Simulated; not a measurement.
# ZrSeS and HfSeS side by side

ZrSeS and HfSeS in single layers of one structure, both from a PBE calculation by the program. They differ in one element alone, Zr and Hf, which stand in one column of the periodic table. Each panel has its zero at its own valence-band top.

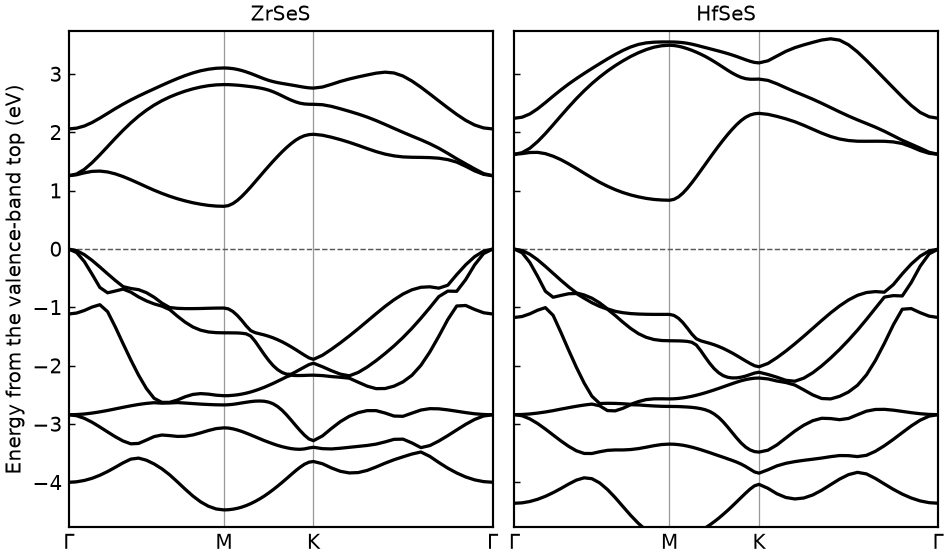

| compound | a (Å) | gap on the path (eV) | kind | valence top | conduction bottom |
| --- | --- | --- | --- | --- | --- |
| ZrSeS | 3.74 | 0.73 | indirect | Γ | M |
| HfSeS | 3.71 | 0.84 | indirect | Γ | M |

From ZrSeS to HfSeS the gap rises, from 0.73 to 0.84 eV. Both gaps are indirect on this path. Spin–orbit coupling is left out, which matters most for the heaviest of them.

What the underlying runs cost (SCF and bands, PBE, 3 atoms, cutoff 420 eV), on shared hosts:

| formula | k-mesh | hardware | wall time |
| --- | --- | --- | --- |
| ZrSeS | 8×8×1 | 4 threads of Intel Xeon Platinum 8259CL at 2.50GHz (Skylake/Cascade Lake) | 7.7 s |
| HfSeS | 14×14×1 | 4 threads of AMD EPYC 7R13 (Zen 3) | 11 s |
